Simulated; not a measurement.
# TaSnO3: relaxation and properties

The task, for TaSnO3: find the equilibrium cell, compute bands, density of states and charges and compare with the cell as listed.

Computed with an electronic-structure code (DFT PBEsol, scalar-relativistic, plane waves, PAW, unless a step's input says otherwise).

## Step 1: Starting point

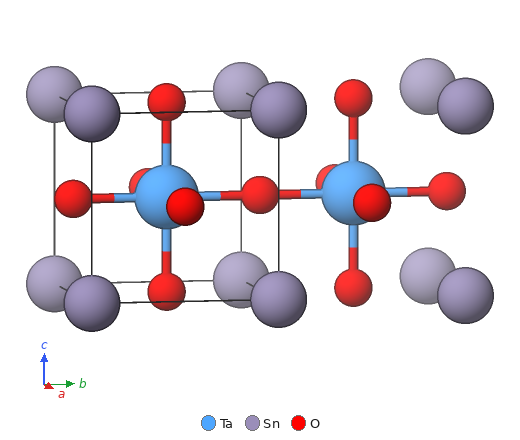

The starting structure, seen slightly off an axis (tantalum blue, tin purple, oxygen red). 1×2×1 cells are drawn. Atoms on the faces are drawn again on the opposite ones.

Structure file:

```cif
data_structure
_symmetry_space_group_name_H-M 'P 1'
_symmetry_Int_Tables_number 1
_cell_length_a 3.8800
_cell_length_b 3.8800
_cell_length_c 3.8800
_cell_angle_alpha 90.000
_cell_angle_beta 90.000
_cell_angle_gamma 90.000
_cell_volume 58.41
loop_
_atom_site_label
_atom_site_type_symbol
_atom_site_fract_x
_atom_site_fract_y
_atom_site_fract_z
_atom_site_occupancy
Ta1 Ta 0.50000 0.50000 0.50000 1
Sn1 Sn 0.00000 0.00000 0.00000 1
O1 O 0.00000 0.50000 0.50000 1
O2 O 0.50000 0.00000 0.50000 1
O3 O 0.50000 0.50000 0.00000 1
```

The structure comes from the Crystallography Open Database.

## Step 2: Quick check of gap, pressure and forces

Input file input.yaml:

```yaml
crystal:
  lattice:
    - [3.88, 0.0, 0.0]
    - [0.0, 3.88, 0.0]
    - [0.0, 0.0, 3.88]
  atoms:
    - { symbol: Ta, position: [0.5, 0.5, 0.5] }
    - { symbol: Sn, position: [0.0, 0.0, 0.0] }
    - { symbol: O, position: [0.0, 0.5, 0.5] }
    - { symbol: O, position: [0.5, 0.0, 0.5] }
    - { symbol: O, position: [0.5, 0.5, 0.0] }
basis:
  ecutwfc: 420
kpoints:
  mp_grid: { grid: [6, 6, 6] }
hamiltonian:
  xc: pbesol
scf:
  occupations: { method: gaussian, width: 0.1 }
output:
  forces: true
  stress: true
  eigenvalues: true
```

The run is started by

```
> dft run input.yaml --threads 1 --pin off --max-ram 2560MiB --backend cpu --events-out ev --progress --plain --runs-dir out
```

The log of the run, cut to the lines that bear on the results:

```text
Warning: RAYON_NUM_THREADS=1 ignored (pool sized by the plan → 1); use --threads N
[...]
Pseudopotentials: kind: paw
Pseudopotential: Ta, paw, valence charge 13, recommended cutoff 420 eV (normal), Ta.paw
Pseudopotential: Sn, paw, valence charge 14, recommended cutoff 420 eV (normal), Sn.paw
Pseudopotential: O, paw, valence charge 6, recommended cutoff 420 eV (normal), O.paw
Functional definition: PBEsol
[...]
Crystal: 5 atoms, lattice volume = 58.411 Å³
Basis set: ecut = 420 eV, 1189 PW (Γ), exchange–correlation on 54×54×54 points (8 copies of the dense FFT grid, shifted against one another)
Bands: 28, of which v1, the nominal top of the filled ones, is band 23 counted from 1 (22 counted from 0)
[...]
SCF converged after 7 iterations
Free energy (F): -17440.610039 eV
[...]
E sigma→0 (E₀):  -17440.598686 eV
Entropy (-TS):   -0.022706 eV (-4.541 meV/atom)
Fermi energy:    15.846664 eV
[...]
--- Forces (eV/Å), atoms counted from 1 ---
  atom   1  Ta     0.00000000     0.00000000     0.00000000
  atom   2  Sn    -0.00000000     0.00000000     0.00000000
  atom   3  O      0.00000000     0.00000000    -0.00000000
  atom   4  O      0.00000000    -0.00000000    -0.00000000
  atom   5  O     -0.00000000    -0.00000000     0.00000000
[...]
--- Stress (GPa, compression-positive) ---
       29.178948       0.000000       0.000000
        0.000000      29.178948       0.000000
        0.000000       0.000000      29.178948
  P = ⅓ Tr σ = 29.1789 GPa (291.789 kbar)
--- Band table (eV; the first three rows and the last of 20) ---
[... band rows left out ...]
[...]
```

It took 3.9 s on 1 thread of Arm Neoverse N1, shared host; peak memory 0.33 GiB.

Read-out: pressure 29.2 GPa, largest force 0.00 eV/Å, gap on this mesh none (metal). Stress or forces are large, so a loose relaxation on a coarse mesh comes first.

## Step 3: A loose first relaxation

Changes to input.yaml since step 2:

```diff
@@ -23 +23,6 @@
   eigenvalues: true
+relax:
+  adjacent_minimum: "off"
+  f_tol: 0.05
+  max_steps: 80
+  cell: { stress_tol: 0.5 }
```

The run is started by

```
> dft run input.yaml --threads 1 --pin off --max-ram 2560MiB --backend cpu --events-out ev --progress --plain --runs-dir out
```

The log of the run:

```text
Warning: RAYON_NUM_THREADS=1 ignored (pool sized by the plan → 1); use --threads N
Engine: dft, aarch64-unknown-linux-gnu
[... 5 set-up lines as earlier in the session ...]
  exchange = pbesol_x
  correlation = pbesol_c
Crystal: 5 atoms, lattice volume = 58.411 Å³
Basis set: ecut = 420 eV, 1189 PW (Γ), exchange–correlation on 54×54×54 points (8 copies of the dense FFT grid, shifted against one another)
Bands: 28, of which v1, the nominal top of the filled ones, is band 23 counted from 1 (22 counted from 0)
Symmetry: 48 space group operations
Space group: Pm-3m (ITA 221), of the structure as read, at distance tolerance 3.9e-5 Å
k-points: 20 of 216
Non-local potential: Ta, projectors of the file, l = 0: 3, l = 1: 2, l = 2: 2, l = 3: 1
Non-local potential: Sn, projectors of the file, l = 0: 2, l = 1: 2, l = 2: 2, l = 3: 2
Non-local potential: O, projectors of the file, l = 0: 2, l = 1: 2, l = 2: 1
PAW form: soft (Blöchl's): semilocal exchange-correlation on the pseudo side does not see the compensation charge
PAW frozen core: Ta, regenerated for the run's functional, and the local potential with it (the file was generated under x = pbe(κ = 0.804, μ = 0.2195149727645171), c = pbe(β = 0.06672455060314922))
PAW frozen core: Sn, regenerated for the run's functional, and the local potential with it (the file was generated under x = pbe(κ = 0.804, μ = 0.2195149727645171), c = pbe(β = 0.06672455060314922))
PAW frozen core: O, regenerated for the run's functional, and the local potential with it (the file was generated under x = pbe(κ = 0.804, μ = 0.2195149727645171), c = pbe(β = 0.06672455060314922))
PAW one-centre angular grid: Ta, 590 points (default); XC on 64 Gauss nodes
PAW one-centre angular grid: Sn, 590 points (default); XC on 64 Gauss nodes
PAW one-centre angular grid: O, 110 points (default); XC on 64 Gauss nodes
Initial density: superposition of atomic densities (neutral atoms: chi_scale 0, normalization atom), corrected by the library's trained network
Initial wavefunctions: pseudopotential atomic-orbital guess
Functional: x = pbesol(κ = 0.804, μ = 0.12345679012345678), c = pbesol(β = 0.046)
SCF iter   1: F=—  HF=-17440.667950 eV  |F-HF|=—  |Δ(HF+E_count)|=         —  Δρ=2.02e-2  dr2=2.73e-1  ethr=1.77e-3  ⟨swp⟩=5.5  Hψ=2535  notcnv=0
preconditioner: auto → Kerker (q_TF=auto, 2.612 Å⁻¹)  [metal: Δε(μ)=0.188 eV  Ē_g=15.127 eV  σ=0.100 eV  W_gap=0.50  n_scr=18 (ndim 8)  ℏωp=29.6 eV  f_vac=0.000  D(μ)=4.36/eV (n_scr^D=56)]
SCF iter   2: F=—  HF=-17440.611152 eV  |F-HF|=—  |Δ(HF+E_count)|=   5.68e-2  Δρ=3.19e-3  dr2=7.87e-3  ethr=6.07e-4  ⟨swp⟩=2.3  Hψ=964  notcnv=0  defer=17
SCF iter   3: F=—  HF=-17440.609911 eV  |F-HF|=—  |Δ(HF+E_count)|=   1.24e-3  Δρ=1.77e-3  dr2=2.39e-3  ethr=1.75e-5  ⟨swp⟩=1.4  Hψ=606  notcnv=0  defer=17
SCF iter   4: F=—  HF=-17440.609395 eV  |F-HF|=—  |Δ(HF+E_count)|=   5.16e-4  Δρ=4.99e-4  dr2=1.77e-4  ethr=5.31e-6  ⟨swp⟩=2.2  Hψ=815  notcnv=0  defer=17
SCF iter   5: F=—  HF=-17440.609346 eV  |F-HF|=—  |Δ(HF+E_count)|=   4.91e-5  Δρ=1.10e-4  dr2=7.12e-6  ethr=3.93e-7  ⟨swp⟩=2.3  Hψ=910  notcnv=0  defer=17
SCF iter   6: F=—  HF=-17440.610039 eV  |F-HF|=—  |Δ(HF+E_count)|=   6.93e-4  Δρ=2.79e-5  dr2=2.76e-7  ethr=1.58e-8  ⟨swp⟩=2.0  Hψ=984  notcnv=0  defer=16
SCF iter   7: F=-17440.610039 eV  HF=-17440.610039 eV  |F-HF|=5.51e-9  |Δ(HF+E_count)|=   5.40e-8  Δρ=5.63e-6  dr2=1.32e-8  ethr=2.22e-10  ⟨swp⟩=7.8  Hψ=2248  notcnv=0
SCF 1 converged in 7 iterations: F = -17440.610039 eV  dr2 = 1.32e-8
relax step   1: F+E_penalty+E_count = -17440.61003933 eV  Δ(F+E_penalty+E_count) = +0.000e0 eV  max|allowed force component| = 1.624e-29 eV/Å  Δτ_max = 0.0000 Å  P = +29.179 GPa  Ω = 58.411 Å³  (7 SCF iters, dr2 threshold 1.00e-7 eV, accepted)
Crystal: 5 atoms, lattice volume = 66.725 Å³
Basis set: ecut = 420 eV, 1309 PW (Γ), exchange–correlation on 54×54×54 points (8 copies of the dense FFT grid, shifted against one another)
Initial density: handed on by an earlier stage of this run
Initial wavefunctions: those handed on with the density
iter 1 solved again at ethr=1.20e-3 eV; its pass at ethr=3.10e-3 eV (dr2=5.39e-1 eV) is discarded
SCF iter   1: F=—  HF=-17441.202064 eV  |F-HF|=—  |Δ(HF+E_count)|=         —  Δρ=2.19e-2  dr2=5.39e-1  ethr=1.20e-3  ⟨swp⟩=1.0  Hψ=3737  notcnv=0
preconditioner: auto → Kerker (q_TF=auto, 2.555 Å⁻¹)  [metal: Δε(μ)=0.042 eV  Ē_g=14.510 eV  σ=0.100 eV  W_gap=0.23  n_scr=18 (ndim 8)  ℏωp=27.7 eV  f_vac=0.000  D(μ)=2.77/eV (n_scr^D=26)]
SCF iter   2: F=—  HF=-17441.097304 eV  |F-HF|=—  |Δ(HF+E_count)|=   1.05e-1  Δρ=7.68e-3  dr2=5.23e-2  ethr=1.20e-3  ⟨swp⟩=2.0  Hψ=669  notcnv=0
SCF iter   3: F=—  HF=-17441.086975 eV  |F-HF|=—  |Δ(HF+E_count)|=   1.03e-2  Δρ=3.08e-3  dr2=4.91e-3  ethr=1.16e-4  ⟨swp⟩=1.6  Hψ=793  notcnv=0
SCF iter   4: F=—  HF=-17441.086497 eV  |F-HF|=—  |Δ(HF+E_count)|=   4.79e-4  Δρ=6.94e-4  dr2=4.43e-4  ethr=1.09e-5  ⟨swp⟩=1.8  Hψ=679  notcnv=0
SCF iter   5: F=—  HF=-17441.087053 eV  |F-HF|=—  |Δ(HF+E_count)|=   5.57e-4  Δρ=1.92e-4  dr2=2.72e-5  ethr=9.85e-7  ⟨swp⟩=2.0  Hψ=883  notcnv=0
SCF iter   6: F=—  HF=-17441.087054 eV  |F-HF|=—  |Δ(HF+E_count)|=   2.30e-7  Δρ=4.26e-5  dr2=1.12e-6  ethr=6.04e-8  ⟨swp⟩=2.2  Hψ=787  notcnv=0
SCF iter   7: F=-17441.087053 eV  HF=-17441.087054 eV  |F-HF|=8.21e-8  |Δ(HF+E_count)|=   4.69e-8  Δρ=1.35e-5  dr2=1.56e-7  ethr=1.11e-9  ⟨swp⟩=7.5  Hψ=2437  notcnv=0
SCF 2 converged in 7 iterations: F = -17441.087053 eV  dr2 = 1.56e-7
relax step   2: F+E_penalty+E_count = -17441.08705349 eV  Δ(F+E_penalty+E_count) = -4.770e-1 eV  max|allowed force component| = 9.258e-30 eV/Å  Δτ_max = 0.0000 Å  P = -5.772 GPa  Ω = 66.725 Å³  energy of the carried Pulay correction = -3.430e-2 eV  (7 SCF iters, dr2 threshold 5.00e-7 eV, accepted)
Crystal: 5 atoms, lattice volume = 65.193 Å³
iter 1 solved again at ethr=2.26e-5 eV; its pass at ethr=3.10e-3 eV (dr2=1.02e-2 eV) is discarded
SCF iter   1: F=—  HF=-17441.126952 eV  |F-HF|=—  |Δ(HF+E_count)|=         —  Δρ=3.22e-3  dr2=1.01e-2  ethr=2.26e-5  ⟨swp⟩=1.0  Hψ=3123  notcnv=0
preconditioner: auto → Kerker (q_TF=auto, 2.565 Å⁻¹)  [metal: Δε(μ)=0.024 eV  Ē_g=14.603 eV  σ=0.100 eV  W_gap=0.13  n_scr=18 (ndim 8)  ℏωp=28.0 eV  f_vac=0.000  D(μ)=4.55/eV (n_scr^D=56)]
SCF iter   2: F=—  HF=-17441.124932 eV  |F-HF|=—  |Δ(HF+E_count)|=   2.02e-3  Δρ=1.22e-3  dr2=1.19e-3  ethr=2.24e-5  ⟨swp⟩=1.5  Hψ=635  notcnv=0
SCF iter   3: F=—  HF=-17441.124668 eV  |F-HF|=—  |Δ(HF+E_count)|=   2.63e-4  Δρ=4.62e-4  dr2=1.14e-4  ethr=2.64e-6  ⟨swp⟩=2.1  Hψ=771  notcnv=0
SCF iter   4: F=—  HF=-17441.125264 eV  |F-HF|=—  |Δ(HF+E_count)|=   5.96e-4  Δρ=2.24e-4  dr2=3.41e-5  ethr=2.54e-7  ⟨swp⟩=2.5  Hψ=844  notcnv=0
SCF iter   5: F=—  HF=-17441.125259 eV  |F-HF|=—  |Δ(HF+E_count)|=   4.70e-6  Δρ=5.92e-5  dr2=2.23e-6  ethr=7.57e-8  ⟨swp⟩=2.3  Hψ=766  notcnv=0
SCF iter   6: F=-17441.125259 eV  HF=-17441.125259 eV  |F-HF|=5.85e-8  |Δ(HF+E_count)|=   6.48e-8  Δρ=1.47e-5  dr2=1.37e-7  ethr=1.11e-9  ⟨swp⟩=5.5  Hψ=2321  notcnv=0
SCF 3 converged in 6 iterations: F = -17441.125259 eV  dr2 = 1.37e-7
relax step   3: F+E_penalty+E_count = -17441.12525879 eV  Δ(F+E_penalty+E_count) = -3.821e-2 eV  max|allowed force component| = 3.208e-30 eV/Å  Δτ_max = 0.0000 Å  P = -0.877 GPa  Ω = 65.193 Å³  energy of the carried Pulay correction = -2.832e-2 eV  (6 SCF iters, dr2 threshold 5.00e-7 eV, accepted)
[... 12 lines left out ...]
relax step   4: F+E_penalty+E_count = -17441.12701891 eV  Δ(F+E_penalty+E_count) = -1.760e-3 eV  max|allowed force component| = 4.098e-29 eV/Å  Δτ_max = 0.0000 Å  P = +0.035 GPa  Ω = 64.926 Å³  energy of the carried Pulay correction = -2.727e-2 eV  (6 SCF iters, dr2 threshold 5.00e-7 eV, accepted)
[... 11 lines left out ...]
relax step   5: F+E_penalty+E_count = -17441.17466762 eV  Δ(F+E_penalty+E_count) = -4.765e-2 eV  max|allowed force component| = 3.587e-29 eV/Å  Δτ_max = 0.0000 Å  P = +1.105 GPa  Ω = 64.926 Å³  stress off target by 1.10e0 GPa  SCF on the basis re-selected at this cell (its energy is not comparable with the rows above)  (6 SCF iters)
[... 13 lines left out ...]
relax step   6: F+E_penalty+E_count = -17441.17452731 eV  Δ(F+E_penalty+E_count) = +1.403e-4 eV  max|allowed force component| = 5.701e-30 eV/Å  Δτ_max = 0.0000 Å  P = +0.060 GPa  Ω = 65.249 Å³  energy of the carried Pulay correction = -1.309e-3 eV  (6 SCF iters, dr2 threshold 5.00e-7 eV, accepted)
iter 1 solved again at ethr=4.60e-9 eV; its pass at ethr=3.10e-3 eV (dr2=2.07e-6 eV) is discarded
SCF iter   1: F=—  HF=-17441.175545 eV  |F-HF|=—  |Δ(HF+E_count)|=         —  Δρ=1.58e-4  dr2=5.66e-7  ethr=4.60e-9  ⟨swp⟩=4.2  Hψ=4417  notcnv=0
preconditioner: auto → Kerker (q_TF=auto, 2.564 Å⁻¹)  [metal: Δε(μ)=0.054 eV  Ē_g=14.640 eV  σ=0.100 eV  W_gap=0.29  n_scr=18 (ndim 8)  ℏωp=28.0 eV  f_vac=0.000  D(μ)=4.64/eV (n_scr^D=56)]
SCF iter   2: F=—  HF=-17441.176193 eV  |F-HF|=—  |Δ(HF+E_count)|=   6.48e-4  Δρ=8.02e-5  dr2=1.45e-7  ethr=1.26e-9  ⟨swp⟩=2.0  Hψ=1016  notcnv=0
SCF iter   3: F=—  HF=-17441.176202 eV  |F-HF|=—  |Δ(HF+E_count)|=   9.29e-6  Δρ=7.84e-6  dr2=1.66e-8  ethr=3.23e-10  ⟨swp⟩=2.0  Hψ=824  notcnv=0
iter 4 did not close the SCF: its close was put off for the readings that it lacked (scf_convergence_deferred on its scf_iter line)
SCF iter   4: F=-17441.176202 eV  HF=-17441.176202 eV  |F-HF|=3.55e-9  |Δ(HF+E_count)|=   2.25e-8  Δρ=3.34e-6  dr2=2.73e-9  ethr=3.68e-11  ⟨swp⟩=2.1  Hψ=692  notcnv=0
iter 5 did not close the SCF: its close was put off for the readings that it lacked (scf_convergence_deferred on its scf_iter line)
SCF iter   5: F=-17441.176202 eV  HF=-17441.176202 eV  |F-HF|=3.27e-11  |Δ(HF+E_count)|=   4.83e-9  Δρ=5.39e-7  dr2=6.64e-11  ethr=6.08e-12  ⟨swp⟩=2.1  Hψ=726  notcnv=0
SCF iter   6: F=-17441.176202 eV  HF=-17441.176202 eV  |F-HF|=7.28e-12  |Δ(HF+E_count)|=  6.18e-11  Δρ=9.37e-8  dr2=3.04e-12  ethr=1.00e-12  ⟨swp⟩=1.9  Hψ=1424  notcnv=0
SCF 7 converged in 6 iterations: F = -17441.176202 eV  dr2 = 3.04e-12
relax step   7: F+E_penalty+E_count = -17441.17620242 eV  Δ(F+E_penalty+E_count) = -1.675e-3 eV  max|allowed force component| = 5.049e-30 eV/Å  Δτ_max = 0.0000 Å  P = +0.072 GPa  Ω = 65.249 Å³  stress off target by 7.18e-2 GPa  SCF on the basis re-selected at this cell (its energy is not comparable with the rows above)  (6 SCF iters)
basis re-selected at this cell: Δ(F+E_penalty+E_count) = -1.675e-3 eV, ΔP = +0.012 GPa vs the last step (what re-selecting the basis moved, of the pressure what is left beyond the Pulay correction that the steps carried, after the strain that the cell walked since its last selection, with what the two solves' SCF thresholds leave and, on support functions, any second-order correction that the steps lacked; it is no measure of the basis error at this ecutwfc). This SCF's stress stands 7.18e-2 GPa from its target on what of the cell is left free (relax.cell.stress_tol is 5.00e-1 GPa) and its largest allowed force component is 5.05e-30 eV/Å (relax.f_tol is 5.00e-2 eV/Å): within both
SCF converged after 6 iterations
Free energy (F): -17441.176202 eV
Harris-Foulkes:  -17441.176202 eV  (|F-HF|=7.28e-12)
Internal energy: -17441.152988 eV  (E = F + TS)
E sigma→0 (E₀):  -17441.164595 eV
Entropy (-TS):   -0.023215 eV (-4.643 meV/atom)
Fermi energy:    13.730929 eV
--- Per-component energies (eV) ---
  E_band       = -214.569323
  E_kinetic    = 1073.823766
  E_local      = -2308.093448  (includes V_loc(G=0)·N_el)
  E_nonlocal   = 130.130661
  E_hartree    = 1019.300668
  E_xc         = -815.788990
  E_vxc        = -581.881261  (∫ρ·V_xc dr)
  E_paw        = -12788.619064  (= ΣΔE_a)
  E_vpaw       = -567.157613  (= ΣTr[D̂ρ^β])
  E_aug_tail   = 0.007206  (compensation charges beyond the density's cutoff)
  E_ewald      = -3752.518136
  E_core_change = 0.604350  (= ΣΔE_core)
  E_smearing   = -0.023215  (= −TS)
  E_closure    = 0.000000  (closes the sum)
  Σ components = -17441.176202   (vs F -17441.176202, Δ=0.00e0)
--- Forces (eV/Å), atoms counted from 1 ---
  atom   1  Ta    -0.00000000     0.00000000    -0.00000000
  atom   2  Sn     0.00000000     0.00000000    -0.00000000
  atom   3  O      0.00000000    -0.00000000     0.00000000
  atom   4  O     -0.00000000    -0.00000000     0.00000000
  atom   5  O      0.00000000     0.00000000    -0.00000000
  max |Σ_I F_I| component: 5.39e-30 eV/Å
--- Stress (GPa, compression-positive) ---
        0.071767      -0.000000       0.000000
       -0.000000       0.071767      -0.000000
        0.000000      -0.000000       0.071767
  P = ⅓ Tr σ = 0.0718 GPa (0.718 kbar)
--- Band table (eV; the first three rows and the last of 20) ---
  k-point 0: bands = ["-56.0932", "-22.7039", "-22.7039", "-22.7039", "-9.2531", "-9.2531", "-9.2104", "-9.2104", "-9.2104", "-7.3887", "-6.3908", "-6.3908", "6.1604", "7.0481", "7.0481", "7.0481", "9.0024", "9.0024", "9.0024", "9.4074", "9.4074", "9.4074", "12.9930", "12.9930", "12.9930", "17.1797", "17.1797", "17.1797"]
  k-point 1: bands = ["-56.0931", "-22.7275", "-22.7030", "-22.7030", "-9.2481", "-9.2441", "-9.2127", "-9.2127", "-9.2101", "-7.2660", "-6.3938", "-6.2629", "5.4652", "7.0820", "7.0820", "7.2356", "8.6901", "8.6901", "8.9092", "9.0907", "9.3550", "9.3550", "13.0139", "13.6834", "13.6834", "15.8598", "16.9968", "16.9968"]
  k-point 2: bands = ["-56.0930", "-22.7739", "-22.7012", "-22.7012", "-9.2382", "-9.2262", "-9.2174", "-9.2174", "-9.2096", "-7.0752", "-6.3998", "-5.9069", "4.7859", "5.9148", "7.1395", "7.1395", "8.1645", "8.1645", "8.7325", "9.3775", "9.3775", "10.0432", "13.0564", "14.0335", "14.8593", "14.8593", "16.7518", "16.7518"]
  k-point 19: bands = ["-56.0921", "-22.7884", "-22.7884", "-22.7884", "-9.2513", "-9.2513", "-9.2513", "-9.1934", "-9.1934", "-5.5233", "-5.5233", "-5.5233", "4.8904", "5.0199", "5.0199", "5.0199", "5.3018", "5.3018", "6.6628", "10.0633", "10.0633", "10.0633", "16.1332", "16.1332", "16.1332", "17.2423", "17.2423", "17.2423"]
--- Relaxed structure (5 steps of the walk, 5 accepted, 2 SCFs on fresh bases) ---
  F+E_penalty+E_count = -17441.17620242 eV   max|allowed force component| = 5.049e-30 eV/Å   (the final SCF, on the basis selected at the relaxed cell)
  cell:  # Å, volume = 65.2490 Å³
    - [4.025853230670471, 7.723781547802976e-34, 4.49383653690355e-34]
    - [-1.2638915260041237e-34, 4.02585323067047, 1.925929944387236e-34]
    - [2.5679065925163143e-34, 1.925929944387236e-34, 4.02585323067047]
  atoms:
    - { symbol: Ta, position: [0.5, 0.5, 0.5] }
    - { symbol: Sn, position: [1.3898463516185967e-34, -1.4063921415125948e-35, -4.1364474750471156e-36] }
    - { symbol: O, position: [6.618315960181114e-36, 0.5, 0.5] }
    - { symbol: O, position: [0.5, 1.282298717264918e-35, 0.5] }
    - { symbol: O, position: [0.5, 0.5, 1.0341118687515559e-36] }
```

Run time: 29 s. Hardware: 1 thread of Arm Neoverse N1, shared host; peak memory 0.35 GiB.

The steps of the relaxation:

```csv
step,energy from step 1 (eV/cell),largest force component (eV/Å),pressure (GPa),volume (Å³)
1,0.0000,0.0000,29.18,58.41
2,-0.4770,0.0000,-5.77,66.73
3,-0.5152,0.0000,-0.88,65.19
4,-0.5170,0.0000,0.03,64.93
5,-0.5646,0.0000,1.10,64.93
6,-0.5645,0.0000,0.06,65.25
7,-0.5662,0.0000,0.07,65.25
```

Step 1 is the start. Steps 5, 7 each repeat the geometry before them on a plane-wave basis chosen anew, so the energy can jump there without any move.

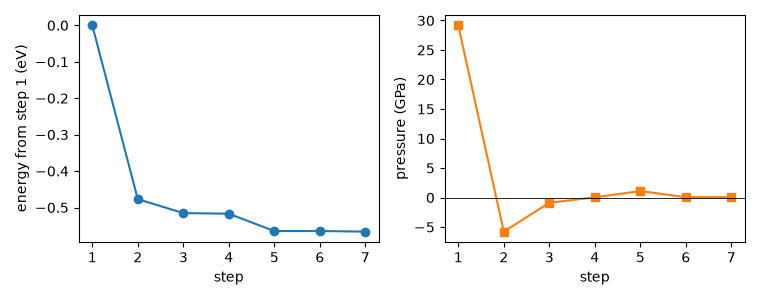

Energy and pressure along the relaxation.

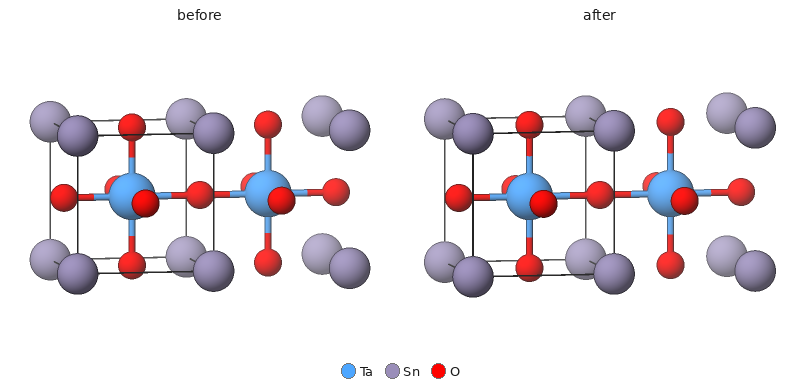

The structure before (left) and after (right) the relaxation, drawn at the same scale.

|  | before | after | change |
| --- | --- | --- | --- |
| a (Å) | 3.880 | 4.026 | +3.8 % |
| b (Å) | 3.880 | 4.026 | +3.8 % |
| c (Å) | 3.880 | 4.026 | +3.8 % |
| volume (Å³/atom) | 11.68 | 13.05 | +11.7 % |
| shortest distance (Å) | 1.940 | 2.013 | +3.8 % |
| space group (0.01 Å) | Pm-3m | Pm-3m | same |

The run keeps the 48 symmetry operations of the start, so it could not have lowered the symmetry.

(Part 1 of 3 ends here.)
